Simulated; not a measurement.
**CH5FGa2O: molecular dynamics (part 1 of 2)**

- system: CH5FGa2O, SMILES C[O][Ga]([F])[GaH2]
- method: RKS revPBE-d3bjatm/def2-SVP

The geometry comes from this level: PBE0-D4/def2-TZVP.

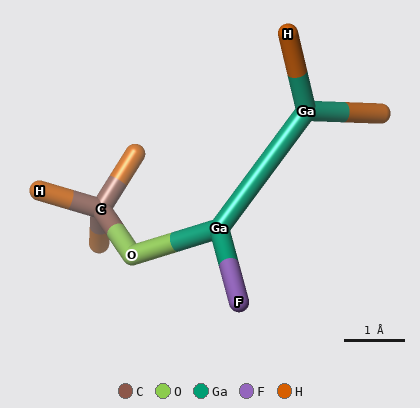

The starting structure (stick view, seen at a tilt). Sticks mark near contacts.

### The input
```yaml
crystal:
  periodic: [false, false, false]
  atoms:
    - {symbol: C, position_ang: [1.206330, -1.215973, 0.868612]}
    - {symbol: O, position_ang: [0.321992, -1.536840, -0.169328]}
    - {symbol: Ga, position_ang: [-0.769161, -0.351656, -0.927948]}
    - {symbol: F, position_ang: [-1.711562, -1.143273, -2.186322]}
    - {symbol: Ga, position_ang: [-1.075875, 2.044038, -0.455683]}
    - {symbol: H, position_ang: [2.237959, -1.419954, 0.561451]}
    - {symbol: H, position_ang: [1.158525, -0.160328, 1.179768]}
    - {symbol: H, position_ang: [0.988071, -1.827081, 1.751203]}
    - {symbol: H, position_ang: [-2.139936, 2.503129, 0.600011]}
    - {symbol: H, position_ang: [-0.216333, 3.107927, -1.221775]}
basis:
  gaussian: {orbitals: def2-SVP}
hamiltonian: {xc: {name: revPBE}, dispersion: d3bjatm}
md: {timestep: 1 fs, n_steps: 50, ensemble: nvt_langevin, temperature: 500, initial_velocities: maxwell_boltzmann, friction: 0.01, seed: 699}
```

Command:
```bash
dft run in.yaml --threads 2 --pin off --events-out ev --progress --plain --max-ram 32768MiB --backend cpu
```

### Log
```
Functional definition: revPBE
  name "revPBE"
  cite "Zhang & Yang, Phys. Rev. Lett. 80, 890 (1998) doi:10.1103/PhysRevLett.80.890"
  cite "Perdew, Burke & Ernzerhof, Phys. Rev. Lett. 77, 3865 (1996) doi:10.1103/PhysRevLett.77.3865"
  parameter kappa = 1.245
  parameter beta = 0.06672455060314922
  exchange = pbe_x(kappa = kappa, mu = beta*pi^2/3)
  correlation = pbe_c(beta = beta)
1449 factors; their error is unknown
mean field evaluation 1: about -110601.6825 eV, gradient 7.6e1 eV
mean field evaluation 2: about -110438.2109 eV, gradient 2.3e2 eV
mean field evaluation 4: about -110611.8427 eV, gradient 1.5e1 eV
mean field evaluation 8: about -110612.3014 eV, gradient 2.3e-1 eV
mean field evaluation 16: about -110612.2325 eV, gradient 8.7e-4 eV
mean field -110612.23249271 eV, -4064.9245684430 hartree, gradient 2.6e-5 eV, S^2 0.000000; 0 other end points of the search recorded, 0 dependent functions left out
the calculation of the forces begins
reference -110612.23255217 eV, -4064.9245706282 hartree; 45, 45 occupied and 86, 86 virtual orbitals, 1449 factors
md step     0: t =     0.00 fs  T =   450.0 K  F+E_penalty+E_count = -110612.61920792 eV  E_kin = 0.581670 eV  (29 SCF iters)
these checks for a lower state are left out or cut short: starts, cluster_reference, orbital_swaps, neighbouring_geometries, increment
1449 factors; their error is unknown
mean field -110612.21518235 eV, -4064.9239322990 hartree, gradient 1.3e-5 eV, S^2 0.000000; 0 other end points of the search recorded, 0 dependent functions left out
the calculation of the forces begins
reference -110612.21524165 eV, -4064.9239344783 hartree; 45, 45 occupied and 86, 86 virtual orbitals, 1449 factors
md step     1: t =     1.00 fs  T =   404.8 K  F+E_penalty+E_count = -110612.60123901 eV  E_kin = 0.523183 eV  (31 SCF iters, 3 dispersion substeps)
[... from here on the SCF iterations and repeated set-up lines of each step are left out, up to the last step ...]
md step     2: t =     2.00 fs  T =   372.1 K  F+E_penalty+E_count = -110612.53213664 eV  E_kin = 0.481028 eV  (31 SCF iters, 3 dispersion substeps)
md step     3: t =     3.00 fs  T =   295.3 K  F+E_penalty+E_count = -110612.45109284 eV  E_kin = 0.381669 eV  (32 SCF iters, 3 dispersion substeps)
md step     4: t =     4.00 fs  T =   227.1 K  F+E_penalty+E_count = -110612.39686762 eV  E_kin = 0.293584 eV  (30 SCF iters, 3 dispersion substeps)
md step     5: t =     5.00 fs  T =   217.7 K  F+E_penalty+E_count = -110612.38617252 eV  E_kin = 0.281421 eV  (30 SCF iters, 3 dispersion substeps)
md step     6: t =     6.00 fs  T =   241.7 K  F+E_penalty+E_count = -110612.40004898 eV  E_kin = 0.312466 eV  (31 SCF iters, 3 dispersion substeps)
md step     7: t =     7.00 fs  T =   272.9 K  F+E_penalty+E_count = -110612.39139401 eV  E_kin = 0.352757 eV  (30 SCF iters, 3 dispersion substeps)
md step     8: t =     8.00 fs  T =   221.6 K  F+E_penalty+E_count = -110612.34109337 eV  E_kin = 0.286426 eV  (32 SCF iters, 3 dispersion substeps)
md step     9: t =     9.00 fs  T =   197.0 K  F+E_penalty+E_count = -110612.32854983 eV  E_kin = 0.254655 eV  (32 SCF iters, 3 dispersion substeps)
md step    10: t =    10.00 fs  T =   262.0 K  F+E_penalty+E_count = -110612.42360917 eV  E_kin = 0.338711 eV  (30 SCF iters, 3 dispersion substeps)
md step    11: t =    11.00 fs  T =   315.1 K  F+E_penalty+E_count = -110612.52645034 eV  E_kin = 0.407282 eV  (30 SCF iters, 3 dispersion substeps)
md step    12: t =    12.00 fs  T =   371.7 K  F+E_penalty+E_count = -110612.54497106 eV  E_kin = 0.480448 eV  (30 SCF iters, 3 dispersion substeps)
md step    13: t =    13.00 fs  T =   335.9 K  F+E_penalty+E_count = -110612.49888257 eV  E_kin = 0.434231 eV  (30 SCF iters, 3 dispersion substeps)
md step    14: t =    14.00 fs  T =   298.6 K  F+E_penalty+E_count = -110612.44389930 eV  E_kin = 0.385943 eV  (31 SCF iters, 3 dispersion substeps)
md step    15: t =    15.00 fs  T =   299.7 K  F+E_penalty+E_count = -110612.41854526 eV  E_kin = 0.387411 eV  (31 SCF iters, 3 dispersion substeps)
md step    16: t =    16.00 fs  T =   305.7 K  F+E_penalty+E_count = -110612.43260466 eV  E_kin = 0.395135 eV  (31 SCF iters, 3 dispersion substeps)
md step    17: t =    17.00 fs  T =   310.1 K  F+E_penalty+E_count = -110612.46476969 eV  E_kin = 0.400800 eV  (32 SCF iters, 3 dispersion substeps)
md step    18: t =    18.00 fs  T =   322.7 K  F+E_penalty+E_count = -110612.47710884 eV  E_kin = 0.417155 eV  (30 SCF iters, 3 dispersion substeps)
md step    19: t =    19.00 fs  T =   294.4 K  F+E_penalty+E_count = -110612.44565108 eV  E_kin = 0.380535 eV  (31 SCF iters, 3 dispersion substeps)
md step    20: t =    20.00 fs  T =   253.8 K  F+E_penalty+E_count = -110612.40047900 eV  E_kin = 0.327998 eV  (30 SCF iters, 3 dispersion substeps)
md step    21: t =    21.00 fs  T =   296.8 K  F+E_penalty+E_count = -110612.42850149 eV  E_kin = 0.383681 eV  (31 SCF iters, 3 dispersion substeps)
md step    22: t =    22.00 fs  T =   355.8 K  F+E_penalty+E_count = -110612.52152683 eV  E_kin = 0.459873 eV  (31 SCF iters, 3 dispersion substeps)
md step    23: t =    23.00 fs  T =   391.9 K  F+E_penalty+E_count = -110612.57157144 eV  E_kin = 0.506527 eV  (31 SCF iters, 3 dispersion substeps)
md step    24: t =    24.00 fs  T =   375.5 K  F+E_penalty+E_count = -110612.54787960 eV  E_kin = 0.485431 eV  (32 SCF iters, 3 dispersion substeps)
md step    25: t =    25.00 fs  T =   307.3 K  F+E_penalty+E_count = -110612.48668347 eV  E_kin = 0.397221 eV  (30 SCF iters, 3 dispersion substeps)
md step    26: t =    26.00 fs  T =   266.4 K  F+E_penalty+E_count = -110612.43286635 eV  E_kin = 0.344291 eV  (30 SCF iters, 3 dispersion substeps)
md step    27: t =    27.00 fs  T =   224.8 K  F+E_penalty+E_count = -110612.41086298 eV  E_kin = 0.290576 eV  (31 SCF iters, 3 dispersion substeps)
md step    28: t =    28.00 fs  T =   246.9 K  F+E_penalty+E_count = -110612.42211884 eV  E_kin = 0.319162 eV  (31 SCF iters, 3 dispersion substeps)
md step    29: t =    29.00 fs  T =   278.1 K  F+E_penalty+E_count = -110612.43552770 eV  E_kin = 0.359531 eV  (30 SCF iters, 3 dispersion substeps)
md step    30: t =    30.00 fs  T =   303.3 K  F+E_penalty+E_count = -110612.42180713 eV  E_kin = 0.392086 eV  (31 SCF iters, 3 dispersion substeps)
md step    31: t =    31.00 fs  T =   336.2 K  F+E_penalty+E_count = -110612.38486387 eV  E_kin = 0.434626 eV  (31 SCF iters, 3 dispersion substeps)
md step    32: t =    32.00 fs  T =   299.5 K  F+E_penalty+E_count = -110612.37622139 eV  E_kin = 0.387093 eV  (30 SCF iters, 3 dispersion substeps)
md step    33: t =    33.00 fs  T =   308.6 K  F+E_penalty+E_count = -110612.40818149 eV  E_kin = 0.398956 eV  (31 SCF iters, 3 dispersion substeps)
md step    34: t =    34.00 fs  T =   311.3 K  F+E_penalty+E_count = -110612.42331662 eV  E_kin = 0.402345 eV  (31 SCF iters, 3 dispersion substeps)
md step    35: t =    35.00 fs  T =   274.3 K  F+E_penalty+E_count = -110612.39828371 eV  E_kin = 0.354517 eV  (31 SCF iters, 3 dispersion substeps)
md step    36: t =    36.00 fs  T =   229.2 K  F+E_penalty+E_count = -110612.35308799 eV  E_kin = 0.296286 eV  (31 SCF iters, 3 dispersion substeps)
md step    37: t =    37.00 fs  T =   188.7 K  F+E_penalty+E_count = -110612.32065073 eV  E_kin = 0.243947 eV  (31 SCF iters, 3 dispersion substeps)
md step    38: t =    38.00 fs  T =   192.3 K  F+E_penalty+E_count = -110612.32160870 eV  E_kin = 0.248520 eV  (30 SCF iters, 3 dispersion substeps)
md step    39: t =    39.00 fs  T =   220.0 K  F+E_penalty+E_count = -110612.35339036 eV  E_kin = 0.284434 eV  (31 SCF iters, 3 dispersion substeps)
md step    40: t =    40.00 fs  T =   233.3 K  F+E_penalty+E_count = -110612.38262993 eV  E_kin = 0.301519 eV  (32 SCF iters, 3 dispersion substeps)
md step    41: t =    41.00 fs  T =   263.8 K  F+E_penalty+E_count = -110612.40018940 eV  E_kin = 0.341044 eV  (30 SCF iters, 3 dispersion substeps)
md step    42: t =    42.00 fs  T =   287.8 K  F+E_penalty+E_count = -110612.42117791 eV  E_kin = 0.371982 eV  (31 SCF iters, 3 dispersion substeps)
md step    43: t =    43.00 fs  T =   290.2 K  F+E_penalty+E_count = -110612.44783439 eV  E_kin = 0.375154 eV  (31 SCF iters, 3 dispersion substeps)
md step    44: t =    44.00 fs  T =   323.1 K  F+E_penalty+E_count = -110612.46996368 eV  E_kin = 0.417626 eV  (31 SCF iters, 3 dispersion substeps)
md step    45: t =    45.00 fs  T =   339.8 K  F+E_penalty+E_count = -110612.48303506 eV  E_kin = 0.439266 eV  (31 SCF iters, 3 dispersion substeps)
md step    46: t =    46.00 fs  T =   343.9 K  F+E_penalty+E_count = -110612.49205660 eV  E_kin = 0.444517 eV  (31 SCF iters, 3 dispersion substeps)
md step    47: t =    47.00 fs  T =   331.3 K  F+E_penalty+E_count = -110612.50037580 eV  E_kin = 0.428193 eV  (30 SCF iters, 3 dispersion substeps)
md step    48: t =    48.00 fs  T =   348.3 K  F+E_penalty+E_count = -110612.49653775 eV  E_kin = 0.450234 eV  (31 SCF iters, 3 dispersion substeps)
md step    49: t =    49.00 fs  T =   354.5 K  F+E_penalty+E_count = -110612.48051281 eV  E_kin = 0.458166 eV  (31 SCF iters, 3 dispersion substeps)
these checks for a lower state are left out or cut short: starts, cluster_reference, orbital_swaps, neighbouring_geometries, increment
1449 factors; their error is unknown
mean field -110612.07364777 eV, -4064.9187309992 hartree, gradient 1.6e-5 eV, S^2 0.000000; 0 other end points of the search recorded, 0 dependent functions left out
the calculation of the forces begins
reference -110612.07370700 eV, -4064.9187331758 hartree; 45, 45 occupied and 86, 86 virtual orbitals, 1449 factors
1449 factors; their error is unknown
mean field evaluation 416: about -110611.8518 eV, gradient 1.2e1 eV
mean field -110612.07364777 eV, -4064.9187309992 hartree, gradient 1.6e-5 eV, S^2 0.000000; 1 other end points of the search recorded, 0 dependent functions left out
the calculation of the forces begins
reference -110612.07370700 eV, -4064.9187331758 hartree; 45, 45 occupied and 86, 86 virtual orbitals, 1449 factors
md step    50: t =    50.00 fs  T =   322.6 K  F+E_penalty+E_count = -110612.45408669 eV  E_kin = 0.416976 eV  (30 SCF iters, 3 dispersion substeps)
```

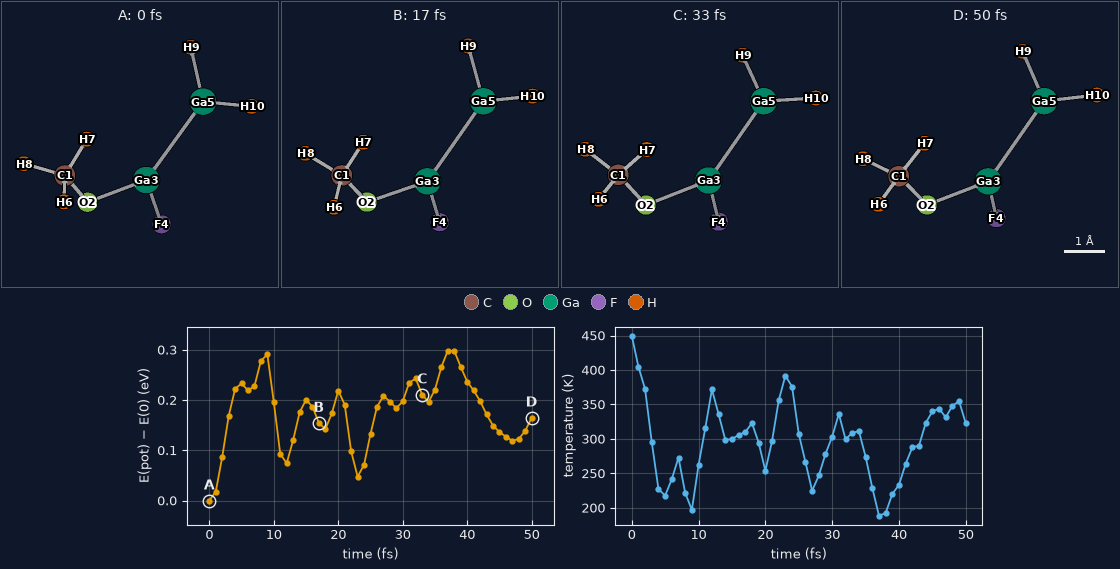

Frames of the molecular dynamics (ball-and-stick, seen at a tilt) above the curves, on which the letters mark them. The trajectory kept here has 51 frames over 50 fs. The temperature starts at 450 K, ranges from 189 to 450 K and averages 286 K over the second half. The potential energy ends 0.165 eV above its first value. After an unweighted best fit of the last frame on the first, the root-mean-square displacement is 0.26 Å, and H6 has moved furthest (0.49 Å).

```
Total energy: -110612.45414592 eV, -4064.9327140484 hartree
Atom 0 at     1.141989    -1.445423     0.884544 Å, force    -0.593349    -0.283088     0.720335 eV/Å
Atom 1 at     0.311392    -1.622928    -0.241303 Å, force     0.290037    -0.043624    -0.371702 eV/Å
Atom 2 at    -0.719724    -0.315027    -0.927861 Å, force    -0.019760     0.168325     0.145493 eV/Å
Atom 3 at    -1.931034    -1.121529    -1.933198 Å, force    -0.312564    -0.151234    -0.419185 eV/Å
Atom 4 at    -1.113119     2.049758    -0.350496 Å, force     0.389718     0.425539    -0.171745 eV/Å
Atom 5 at     2.069660    -2.077719     0.799852 Å, force     0.049546     0.764431    -0.268191 eV/Å
Atom 6 at     1.321331    -0.327077     1.122175 Å, force     0.238082    -1.264180     0.033218 eV/Å
Atom 7 at     0.603742    -1.967437     1.734843 Å, force     0.318481     0.728186     0.084665 eV/Å
Atom 8 at    -2.152715     2.229399     0.820874 Å, force    -0.143045     0.093833     0.109662 eV/Å
Atom 9 at    -0.405406     3.356616    -1.003403 Å, force    -0.217147    -0.438188     0.137449 eV/Å
Dipole moment:     0.285766     0.542662     0.333459 e Å
```

### Trajectory as extended XYZ (Å, eV, eV/Å), 20 of the 51 frames kept, from step=0 to step=50
```
10
Properties=species:S:1:pos:R:3:forces:R:3 step=0 time_fs=0.0 energy=-110612.61921 temperature=450.0
C     1.2063   -1.2160    0.8686   -0.1288  -0.0237  -0.1433
O     0.3220   -1.5368   -0.1693    0.1075  -0.5996  -0.0856
Ga   -0.7692   -0.3517   -0.9279   -0.1620   0.6838   0.0564
F    -1.7116   -1.1433   -2.1863   -0.3681  -0.3174  -0.4942
Ga   -1.0759    2.0440   -0.4557    0.0363  -0.1358  -0.0070
H     2.2380   -1.4200    0.5615    0.6031  -0.1069  -0.1110
H     1.1585   -0.1603    1.1798    0.0224   0.5457   0.2098
H     0.9881   -1.8271    1.7512   -0.0670  -0.3253   0.5276
H    -2.1399    2.5031    0.6000   -0.1695   0.0931   0.1637
H    -0.2163    3.1079   -1.2218    0.1262   0.1861  -0.1163
10
Properties=species:S:1:pos:R:3:forces:R:3 step=3 time_fs=3.0 energy=-110612.45109 temperature=295.3
C     1.1958   -1.2354    0.8697    2.0540   0.1348  -0.1125
O     0.3141   -1.5168   -0.1711    0.6715  -1.3034   0.1601
Ga   -0.7653   -0.3562   -0.9407   -0.0224   1.4735   0.4443
F    -1.7209   -1.1356   -2.1562   -0.7987  -0.7029  -1.0532
Ga   -1.0729    2.0443   -0.4504    0.1394   0.2247  -0.0716
H     2.3372   -1.5123    0.6293   -1.8377   0.5628  -0.0020
H     1.1693   -0.1310    1.1139    0.2430  -0.4635   0.3785
H     0.9967   -1.8641    1.7653   -0.3213   0.2109   0.1570
H    -2.1203    2.5061    0.6496    0.0002   0.0106  -0.0112
H    -0.2270    3.1538   -1.2433   -0.1279  -0.1474   0.1106
10
Properties=species:S:1:pos:R:3:forces:R:3 step=5 time_fs=5.0 energy=-110612.38617 temperature=217.7
C     1.1977   -1.2452    0.8709    1.5895  -0.1802   0.5095
O     0.3102   -1.5101   -0.1714    0.9065  -1.5450   0.2803
Ga   -0.7615   -0.3589   -0.9478    0.1027   1.8565   0.6902
F    -1.7276   -1.1308   -2.1394   -1.0538  -0.9154  -1.3588
Ga   -1.0718    2.0451   -0.4483    0.1704   0.4080  -0.0462
H     2.3187   -1.5591    0.6730   -1.4919   0.6099  -0.3394
H     1.1845   -0.1337    1.0910    0.2913  -0.5690   0.5118
H     0.9948   -1.8905    1.7832   -0.3749   0.6898  -0.3121
H    -2.1039    2.5136    0.6849    0.1091  -0.0495  -0.1477
H    -0.2258    3.1777   -1.2496   -0.2488  -0.3052   0.2124
```

The run behind this (10 atoms in its input) took 2.3 min on 2 threads of AMD EPYC 7R13. The host was shared with other jobs. The program was a development build.
